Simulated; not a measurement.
## Si: one change and its effect

System: Si (Cm, 8 atoms in the cell).
Method of run 1: DFT PBE+D3(BJ), scalar-relativistic, plane waves, PAW, no spin polarisation.

The structure derives from a Materials Project entry. Text and figures count atoms from 1; the logs count them from 0 in places.

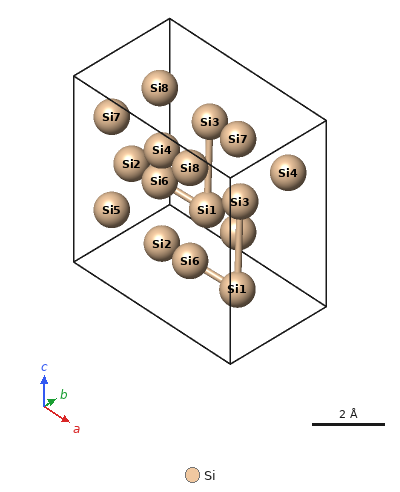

Figure 1. The input geometry (ball-and-stick view of the cell 2 times as large as that of the calculation, set on its symmetry axes, seen slightly off an axis; atoms are numbered from 1 in the order of the input).

**The input, run 1**
```yaml
crystal:
  lattice:
    - [1.318498669, -2.2837066844, 4.5089914857]
    - [1.318498669, -2.2837066844, -4.5089914857]
    - [2.636997338, 4.5674133688, 0.0]
  atoms:
    - { symbol: Si, position: [0.4408179491, 0.1908179491, 0.1841820509] }
    - { symbol: Si, position: [0.9583333334, 0.7083333334, 0.1666666667] }
    - { symbol: Si, position: [0.4583333334, 0.2083333334, 0.6666666667] }
    - { symbol: Si, position: [0.9583333334, 0.7083333334, 0.6666666667] }
    - { symbol: Si, position: [0.0416666666, 0.2916666666, 0.3333333333] }
    - { symbol: Si, position: [0.5416666666, 0.7916666667, 0.3333333333] }
    - { symbol: Si, position: [0.0416666666, 0.2916666666, 0.8333333333] }
    - { symbol: Si, position: [0.5416666666, 0.7916666667, 0.8333333333] }
basis:
  ecutwfc: 420
kpoints:
  mp_grid: { grid: [16, 16, 16] }
hamiltonian:
  xc: pbe
  dispersion: d3bj
scf:
  occupations: { method: gaussian, width: 0.15 }
output:
  forces: true
  stress: true
  eigenvalues: true
```

Launched with:
```bash
dft run input.yaml --threads 1 --pin off --max-ram 2560MiB --backend cpu --events-out ev --progress --plain --runs-dir out
```

Hardware: 1 thread of Intel Xeon @ 2.70GHz, 189 GiB of memory available, shared host.

**Output, shortened to warnings, some set-up lines, iterations and results (run 1)**
```
Basis set: ecut = 420 eV, 2149 PW (Γ), exchange–correlation on 72×72×72 points (8 copies of the dense FFT grid, shifted against one another)
Symmetry: 2 space group operations
k-points: 1098 of 4096 (time reversal used)
Initial density: superposition of atomic densities (neutral atoms: chi_scale 0, normalization atom), corrected by the library's trained network
[...]
SCF iter   1: F=—  HF=-5085.978981 eV  |F-HF|=—  |Δ(HF+E_count)|=         —  Δρ=3.37e-3  dr2=7.14e-3  ethr=1.77e-3  ⟨swp⟩=7.1  Hψ=146627  notcnv=0  defer=9
SCF iter   2: F=—  HF=-5085.980352 eV  |F-HF|=—  |Δ(HF+E_count)|=   1.37e-3  Δρ=2.04e-3  dr2=2.68e-3  ethr=2.23e-5  ⟨swp⟩=2.0  Hψ=39449  notcnv=0  defer=9
SCF iter   3: F=—  HF=-5085.980726 eV  |F-HF|=—  |Δ(HF+E_count)|=   3.75e-4  Δρ=9.87e-5  dr2=5.38e-6  ethr=8.38e-6  ⟨swp⟩=2.0  Hψ=41842  notcnv=0  defer=9
SCF iter   4: F=—  HF=-5085.980678 eV  |F-HF|=—  |Δ(HF+E_count)|=   4.83e-5  Δρ=3.98e-5  dr2=7.31e-7  ethr=1.68e-8  ⟨swp⟩=2.1  Hψ=42180  notcnv=0  defer=9
SCF iter   5: F=-5085.980678 eV  HF=-5085.980678 eV  |F-HF|=1.18e-9  |Δ(HF+E_count)|=   3.74e-7  Δρ=3.01e-6  dr2=7.69e-9  ethr=2.28e-9  ⟨swp⟩=2.1  Hψ=42035  notcnv=0  defer=9
SCF iter   6: F=-5085.980678 eV  HF=-5085.980678 eV  |F-HF|=1.11e-10  |Δ(HF+E_count)|=  2.67e-10  Δρ=7.04e-7  dr2=4.66e-10  ethr=2.40e-11  ⟨swp⟩=6.3  Hψ=106896  notcnv=0
SCF 1 converged in 6 iterations: F = -5085.980678 eV  dr2 = 4.66e-10
SCF converged after 6 iterations
Free energy (F): -5085.980678 eV
Harris-Foulkes:  -5085.980678 eV  (|F-HF|=1.11e-10)
Internal energy: -5085.946827 eV  (E = F + TS)
E sigma→0 (E₀):  -5085.963753 eV
Entropy (-TS):   -0.033851 eV (-4.231 meV/atom)
Fermi energy:    11.629880 eV
--- Per-component energies (eV) ---
  E_band       = 181.544385
  E_kinetic    = 339.491087
  E_local      = 37.118865  (includes V_loc(G=0)·N_el)
  E_nonlocal   = 202.993313
  E_hartree    = 3.302726
  E_xc         = -452.668270
  E_vxc        = -388.759173  (∫ρ·V_xc dr)
  E_paw        = -4097.954968  (= ΣΔE_a)
  E_vpaw       = -15.905191  (= ΣTr[D̂ρ^β])
  E_aug_tail   = 0.000052  (compensation charges beyond the density's cutoff)
  E_ewald      = -1114.567037
  E_disp       = -3.662595  (pairwise vdW)
  E_smearing   = -0.033851  (= −TS)
  E_closure    = 0.000000  (closes the sum)
  Σ components = -5085.980678   (vs F -5085.980678, Δ=0.00e0)
--- Forces (eV/Å), atoms counted from 1 ---
  atom   1  Si    -0.00553151    -0.61336609     0.00000000
  atom   2  Si    -0.34097958     0.43006250     0.00000000
  atom   3  Si     0.34125404     0.41273152     0.00000000
  atom   4  Si     0.00802947    -0.14680283     0.00000000
  atom   5  Si    -0.02606712    -0.03148455    -0.17795776
  atom   6  Si    -0.02606712    -0.03148455     0.17795776
  atom   7  Si     0.02468088    -0.00982779     0.05211148
  atom   8  Si     0.02468088    -0.00982779    -0.05211148
  max |Σ_I F_I| component: 4.22e-7 eV/Å
--- Stress (GPa, compression-positive) ---
        0.568263       0.048247       0.000000
        0.048247       0.825721       0.000000
        0.000000       0.000000      -0.411088
  P = ⅓ Tr σ = 0.3276 GPa (3.276 kbar)
```

The input of run 2 differs as follows (lines with − go, lines with + come):
```diff
-    - { symbol: Si, position: [0.4408179491, 0.1908179491, 0.1841820509] }
+    - { symbol: Si, position: [0.4714698715, 0.2214698715, 0.1535301285] }
```

Predict how the results change.

With the same functional and potentials, run 2 lies 2.6 meV per atom lower. The pressure goes from 0.33 to 0.14 GPa. The largest force goes from 0.613 to 0.453 eV/Å. The number of SCF iterations is the same.

**Output, shortened to warnings, some set-up lines, iterations and results (run 2)**
```
Basis set: ecut = 420 eV, 2149 PW (Γ), exchange–correlation on 72×72×72 points (8 copies of the dense FFT grid, shifted against one another)
Symmetry: 2 space group operations
k-points: 1098 of 4096 (time reversal used)
Initial density: superposition of atomic densities (neutral atoms: chi_scale 0, normalization atom), corrected by the library's trained network
[...]
SCF iter   1: F=—  HF=-5085.999578 eV  |F-HF|=—  |Δ(HF+E_count)|=         —  Δρ=3.36e-3  dr2=7.00e-3  ethr=1.77e-3  ⟨swp⟩=7.0  Hψ=145805  notcnv=0  defer=8
SCF iter   2: F=—  HF=-5086.000937 eV  |F-HF|=—  |Δ(HF+E_count)|=   1.36e-3  Δρ=2.04e-3  dr2=2.66e-3  ethr=2.19e-5  ⟨swp⟩=2.0  Hψ=39092  notcnv=0  defer=8
SCF iter   3: F=—  HF=-5086.001313 eV  |F-HF|=—  |Δ(HF+E_count)|=   3.76e-4  Δρ=9.62e-5  dr2=4.25e-6  ethr=8.30e-6  ⟨swp⟩=2.0  Hψ=41794  notcnv=0  defer=8
SCF iter   4: F=—  HF=-5086.001264 eV  |F-HF|=—  |Δ(HF+E_count)|=   4.92e-5  Δρ=4.02e-5  dr2=6.68e-7  ethr=1.33e-8  ⟨swp⟩=2.2  Hψ=42402  notcnv=0  defer=8
SCF iter   5: F=-5086.001264 eV  HF=-5086.001264 eV  |F-HF|=9.03e-10  |Δ(HF+E_count)|=   4.21e-7  Δρ=3.03e-6  dr2=7.62e-9  ethr=2.09e-9  ⟨swp⟩=2.0  Hψ=41952  notcnv=0  defer=8
SCF iter   6: F=-5086.001264 eV  HF=-5086.001264 eV  |F-HF|=1.15e-10  |Δ(HF+E_count)|=  9.55e-11  Δρ=7.46e-7  dr2=5.05e-10  ethr=2.38e-11  ⟨swp⟩=6.3  Hψ=105985  notcnv=0
SCF 1 converged in 6 iterations: F = -5086.001264 eV  dr2 = 5.05e-10
SCF converged after 6 iterations
Free energy (F): -5086.001264 eV
Harris-Foulkes:  -5086.001264 eV  (|F-HF|=1.15e-10)
Internal energy: -5085.967482 eV  (E = F + TS)
E sigma→0 (E₀):  -5085.984373 eV
Entropy (-TS):   -0.033782 eV (-4.223 meV/atom)
Fermi energy:    11.632823 eV
--- Per-component energies (eV) ---
  E_band       = 181.670630
  E_kinetic    = 339.331763
  E_local      = 37.855296  (includes V_loc(G=0)·N_el)
  E_nonlocal   = 202.916645
  E_hartree    = 3.073225
  E_xc         = -452.620854
  E_vxc        = -388.697925  (∫ρ·V_xc dr)
  E_paw        = -4097.926886  (= ΣΔE_a)
  E_vpaw       = -15.881628  (= ΣTr[D̂ρ^β])
  E_aug_tail   = 0.000053  (compensation charges beyond the density's cutoff)
  E_ewald      = -1114.934144
  E_disp       = -3.662580  (pairwise vdW)
  E_smearing   = -0.033782  (= −TS)
  E_closure    = 0.000000  (closes the sum)
  Σ components = -5086.001264   (vs F -5086.001264, Δ=0.00e0)
--- Forces (eV/Å), atoms counted from 1 ---
  atom   1  Si     0.00608439     0.45279540     0.00000000
  atom   2  Si     0.24331023    -0.31483797     0.00000000
  atom   3  Si    -0.24320179    -0.30240631     0.00000000
  atom   4  Si    -0.00511938     0.11050369     0.00000000
  atom   5  Si     0.01811669     0.03344301     0.10622100
  atom   6  Si     0.01811669     0.03344301    -0.10622100
  atom   7  Si    -0.01865345    -0.00647046    -0.03728368
  atom   8  Si    -0.01865345    -0.00647046     0.03728368
  max |Σ_I F_I| component: 9.99e-8 eV/Å
--- Stress (GPa, compression-positive) ---
        0.363166       0.055339       0.000000
        0.055339       0.539728       0.000000
        0.000000       0.000000      -0.495554
  P = ⅓ Tr σ = 0.1358 GPa (1.358 kbar)
```

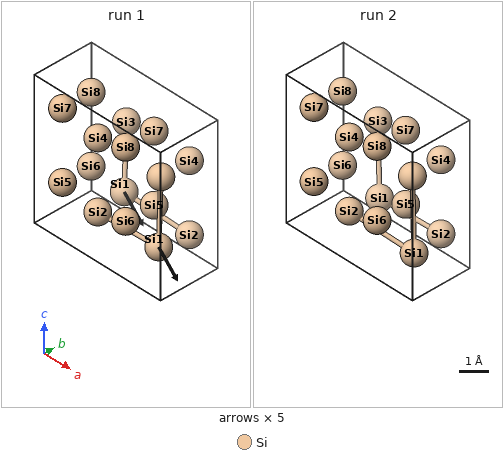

Figure 2. The two input geometries at one scale (ball-and-stick view of the cell 2 times as large as that of the calculation, set on its symmetry axes, seen slightly off an axis). The black arrows on the first give the shifts of the atoms relative to the cell, magnified 5 times. The largest move is that of Si1, 0.28 Å. The cell doesn't change. Among the contacts that change: Si1–Si2 2.777 → 2.534 Å.

**The two runs side by side**

```tsv
quantity	run 1	run 2
outcome	converged	converged
free energy per atom (eV)	−635.7476	−635.7502
energy per atom, smearing taken to zero (eV)	−635.7455	−635.7480
gap on the mesh (eV)	0.00	0.00
pressure (GPa)	0.33	0.14
largest force (eV/Å)	0.613	0.453
SCF iterations	6	6
irreducible k-points	1098	1098
plane waves at Γ	2149	2149
wall time (shared host)	3.4 min	3.7 min
```
